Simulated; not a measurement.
# TiAl2O5 (Cmcm): H_i (bond centre, by O), q = +1, part 2 of 2

Wanted: the geometry of H_i (bond centre, by O) at charge +1 in TiAl2O5 (Cmcm), and the states that it brings. We take a cell of 96 host atoms with 1 H put in.

Plane-wave PAW DFT, LDA; relaxation and single points of a defect supercell at fixed charge in a uniform background.

So far: Starting point; Relaxation, LDA.

### 3. Single point

Level of this step: plane-wave PAW DFT, LDA; single point of a charged defect supercell on the structure relaxed with LDA.

This run also reports how far each state near the gap is spread.

The input, qp1.point/input.yaml:

```yaml
crystal:
  checkpoint: "../qp1.relax_smeared.run"
  host: checkpoint
total_charge: 1
basis:
  ecutwfc: 420
  xc_grid: 2
hamiltonian:
  xc: lda
kpoints:
  mp_grid: { grid: [1, 1, 1] }
scf:
  occupations: { method: fermi_dirac, width: 0.01 }
  max_iter: 80
output:
  forces: true
  eigenvalues: true
  charged_corrections:
    epsilon: [4.04, 4.01, 4.42]
    static_epsilon: [10.47, 9.5, 23.16]
    defect_position: [0.471343, 0.664029, 0.438969]
  eigenstates: { localisation: true }
  populations: true
  band_densities: [{ bands: [v1, v1] }, { bands: [c1, c1] }]
  write_density: true
  write_potential: true
  volumetric_format: npy
  elf: true
checkpoint:
  write: "../qp1.point.run"
  compress: false
  write_wavefunctions: false
  write_every: 100000
```

Launch:

```
$ dft run input.yaml --threads 4 --pin off --max-ram 7536MiB --backend cpu --events-out ev --progress --plain --runs-dir out
```

Numbers of over 12 decimals in the logs are rounded to 6 here.

The log of the run:

```text
[...]
crystal.checkpoint: the structure is that of <dir>, a `relax` run, at its step 18: its result, under lda at a charge of 1 e; 97 atoms read, 0 with a starting moment; no density is read with it (checkpoint.read); crystal.structure_sha256 for this input is
[...]
Crystal: 97 atoms, lattice volume = 948.387 Å³
Basis set: ecut = 420 eV, 18519 PW (Γ), exchange–correlation on 144×144×128 points (8 copies of the dense FFT grid, shifted against one another)
Bands: 385, of which v1, the nominal top of the filled ones, is band 288 counted from 1 (287 counted from 0)
Symmetry: 1 space group operations
[...]
k-points: 1
[...]
SCF iter   1: F=—  HF=-75204.065463 eV  |F-HF|=—  |Δ(HF+E_count)|=         —  Δρ=1.72e-2  dr2=2.88e0  ethr=1.77e-3  ⟨swp⟩=6.0  Hψ=1633  notcnv=0  defer=19
[...]
SCF iter  11: F=-75203.464750 eV  HF=-75203.464750 eV  |F-HF|=1.45e-8  |Δ(HF+E_count)|=   6.10e-9  Δρ=1.70e-6  dr2=2.72e-8  ethr=1.74e-11  ⟨swp⟩=17.0  Hψ=2987  notcnv=0
SCF 1 converged in 11 iterations: F = -75203.464750 eV  dr2 = 2.72e-8
[...]
SCF converged after 11 iterations
Free energy (F): -75203.464750 eV
[...]
Internal energy: -75203.464750 eV  (E = F + TS)
E sigma→0 (E₀):  -75203.464750 eV
Fermi energy:    8.492266 eV
[...]
--- Forces (eV/Å), atoms counted from 1 ---
  atom   1  Ti     0.00202010     0.00081611     0.00016456
  atom   2  Ti     0.00200746    -0.00051894     0.00030730
  [... 44 atoms left out ...]
  atom  47  O     -0.00254552    -0.00029027    -0.00058276
  [... 1 atom left out ...]
  atom  49  Ti     0.00139238     0.00017617    -0.00050040
  [... 3 atoms left out ...]
  atom  53  Al     0.00027302     0.00119250    -0.00078828
  atom  54  Al     0.00201402    -0.00210215    -0.00004797
  [... 2 atoms left out ...]
  atom  57  O     -0.00102401     0.00068409     0.00073152
  atom  58  O     -0.00092732    -0.00361274     0.00003827
  [... 2 atoms left out ...]
  atom  61  O     -0.00471702    -0.00027853    -0.00145557
  [... 2 atoms left out ...]
  atom  64  O     -0.00038744     0.00090124     0.00107629
  [... 25 atoms left out ...]
  atom  90  O     -0.00135606     0.00030848     0.00150716
  [... 6 atoms left out ...]
  atom  97  H     -0.00028864     0.00270926    -0.00033156
  max |Σ_I F_I| component: 3.28e-5 eV/Å
[...]
F Makov-Payne    = n/a  (the rows are of the electrons' constant alone; dft place-levels tells what screens the charge)
[...]
--- Band table (eV) ---
[...]
--- Löwdin populations: 97 sites ---
  site symbol       q [e]
     0     Ti     10.5984
     1     Ti     10.5931
  [... 44 atoms left out ...]
    46      O      6.6752
  [... 1 atom left out ...]
    48     Ti     10.6049
  [... 3 atoms left out ...]
    52     Al      1.7512
    53     Al      1.7896
  [... 2 atoms left out ...]
    56      O      6.7823
    57      O      6.6915
  [... 2 atoms left out ...]
    60      O      6.6414
  [... 2 atoms left out ...]
    63      O      6.6534
  [... 25 atoms left out ...]
    89      O      6.7911
  [... 6 atoms left out ...]
    96      H      0.5932
  spilling = 0.006207 (of n_electrons = 576.000000)
--- Band densities, each state counted as filled ---
  window                                       electrons  max residual (eV)  cut levels
  bands: [v1, v1]                               2.000000            6.6e-10           0
  bands: [c1, c1]                               2.000000             1.2e-4           0
```

It took 8 s on 4 threads of Intel Xeon 6975P-C (Granite Rapids), shared host; peak memory 1.5 GiB.

States next to the filling edge at the first k-point, on the run's own zero (eigenstates.tsv). The participation number counts the atoms that a state is spread over, of 97; bands count from 0.

```csv
spin,band,energy (eV),occupation,participation,largest share on,share
both,282,6.574,2.00,32.5,O71,0.06
both,283,6.625,2.00,43.8,O55,0.05
both,284,6.678,2.00,40.3,O60,0.05
both,285,6.690,2.00,45.9,O76,0.04
both,286,6.715,2.00,45.6,O75,0.04
both,287,6.980,2.00,50.1,O92,0.04
both,288,10.005,0.00,18.8,Ti33,0.08
both,289,10.237,0.00,17.4,Ti33,0.12
both,290,10.293,0.00,4.0,Ti49,0.48
both,291,10.298,0.00,10.9,Ti34,0.18
both,292,10.306,0.00,9.7,Ti49,0.23
```

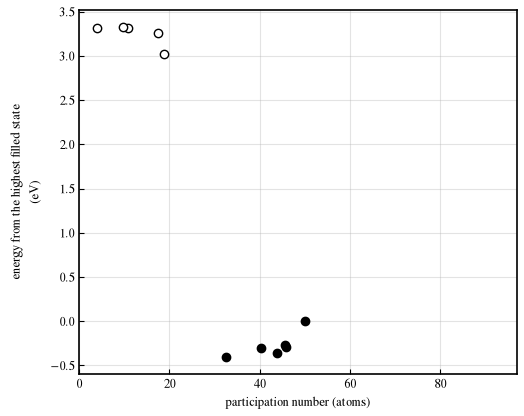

States next to the filling edge at the first k-point: energy against spread. Filled marks are occupied, open marks empty.

Under LDA at the zone centre alone, the highest filled state is spread over 50 of 97 atoms, and the lowest empty one, 3.02 eV above it, is spread over 19 of 97 atoms.

Löwdin populations of the atoms near the centre, and their excess over far atoms of the same element, which can also hold differences between inequivalent host sites (the log counts sites from 0):

```csv
atom,distance from the centre (Å),electrons,excess
O58,0.94,6.691,-0.014
Al54,1.01,1.790,0.006
H97,1.54,0.593,-
O57,1.95,6.782,0.077
O61,2.11,6.641,-0.064
O47,2.21,6.675,-0.030
O64,2.23,6.653,-0.052
Al53,2.49,1.751,-0.032
```

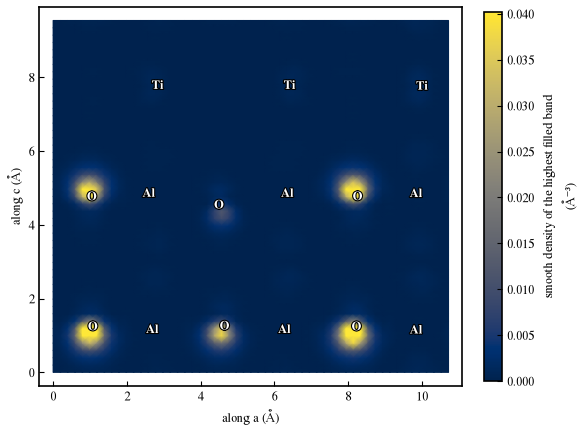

Smooth density of the highest filled band in the ac plane at fractional y = 0.664, through the centre, with atoms of Ti and Al and O within 0.45 Å of it.

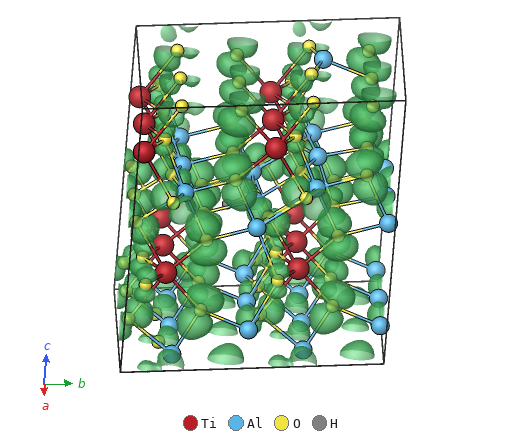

Surface of smooth density of the highest filled band = 0.0078 Å⁻³, which holds about 70 % of the integral of its size. Bonds to atoms that aren't drawn are left out.

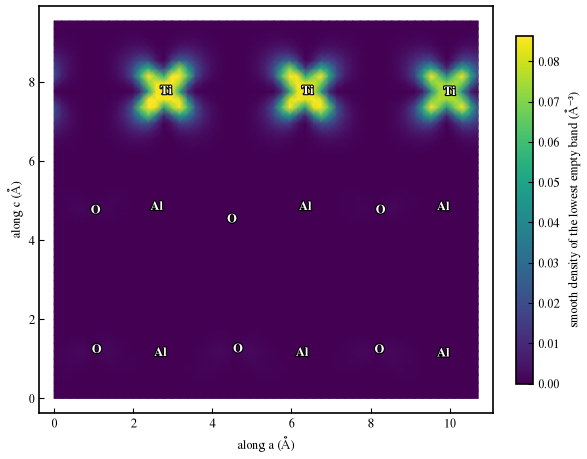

Smooth density of the lowest empty band in the ac plane at fractional y = 0.664, through the centre, with atoms of Ti and Al and O within 0.45 Å of it.

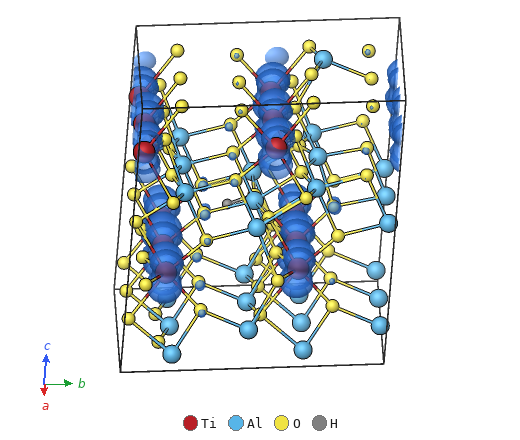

Surface of smooth density of the lowest empty band = 0.012 Å⁻³, which holds about 70 % of the integral of its size. Bonds to atoms that aren't drawn are left out.

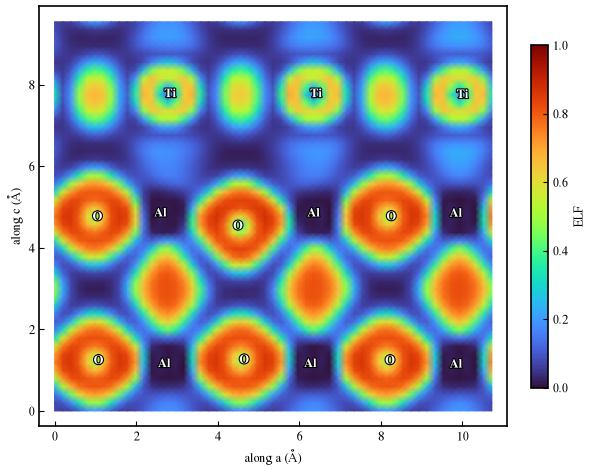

ELF in the ac plane at fractional y = 0.664, through the centre, with atoms of Ti and Al and O within 0.45 Å of it. It is the smooth field of the valence electrons, not physical close to the nuclei.

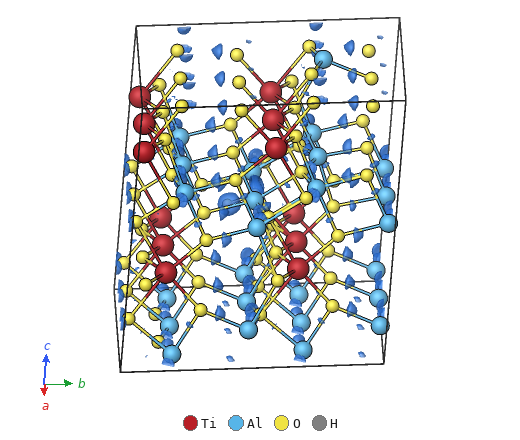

Surface of ELF = 0.85. Bonds to atoms that aren't drawn are left out.

From the caveats of place-levels on the LDA run of this state at the zone centre alone, each cut to its opening words:

- charge +1: it parts from the run at its places by a charge that spreads by about 4.6 Å along one vector (1.7 Å or more is wide), by its potential at epsilon [4.04, 4.01, [...]
- charge +1: its only k-point is the zone centre, where a defect's energies can be off by tenths of an eV or more
- charge +1: its displacements don't fall off away from the defect: farther atoms stand 0.03 Å off the host's places

### 4. Outcome

| Property | Result |
| --- | --- |
| charge | +1 |
| total moment | none, the run has no spin polarisation |
| energy gained in the first finished relaxation of this state as set up | 15.17 eV, from the start as set up |
| largest displacement from the places given at the start | 1.54 Å |
| neighbours of H97 | O 1.00, O 2.01, O 2.02, Al 2.18, Al 2.18, O 2.75, O 2.75, Ti 2.77 Å |
| highest filled state at the first k-point | spread over 50 of 97 atoms |
| lowest empty state at the first k-point | 3.02 eV above it, spread over 19 of 97 atoms |

In words: At charge +1 the cell relaxes by 15.17 eV from its start (a figure that depends in part on that start) in its first finished relaxation; after the last one (LDA) atoms stand up to 1.54 Å from the places given at the start; at the first k-point the highest filled state is spread over 50 of 97 atoms and the lowest empty one lies 3.02 eV above it. place-levels (LDA) holds charge +1 at 0 μB. The energy fell by 15.173 eV from the randomly displaced start; against the sites as typed, H97 ends farthest off, by 1.54 Å, once the mean shift is taken out. H97 ends 1.54 Å from where it was put, so the defect's name tells the start alone. Against a neutral run at the same places, place-levels reads the difference in charge as wide (4.61 Å where it is widest against the cell, wide from 1.65 Å); the carrier so read can be that of either run. Keep in mind: sampling at the zone centre alone can move energies of charged and open-shell states by tenths of an eV or more in cells of this size; LDA makes the gap too small and tends to spread out bound carriers.

[Logs are printed without paths, hosts, clocks, repeated set-up lines and the standing remarks that a program may print on its own settings, such as how far it seeks lower states.]

[Hosts, paths, dates, database ids (printed as entryN), source tags and the programs' standing remarks are cut or masked in the printed files.]

[A defect's name tells the site on which it was built; relaxed atoms can leave that site.]

[For some hosts the program warned that the k-mesh of the response run may be too coarse for force constants and the static dielectric constant; such warnings are not shown here.]
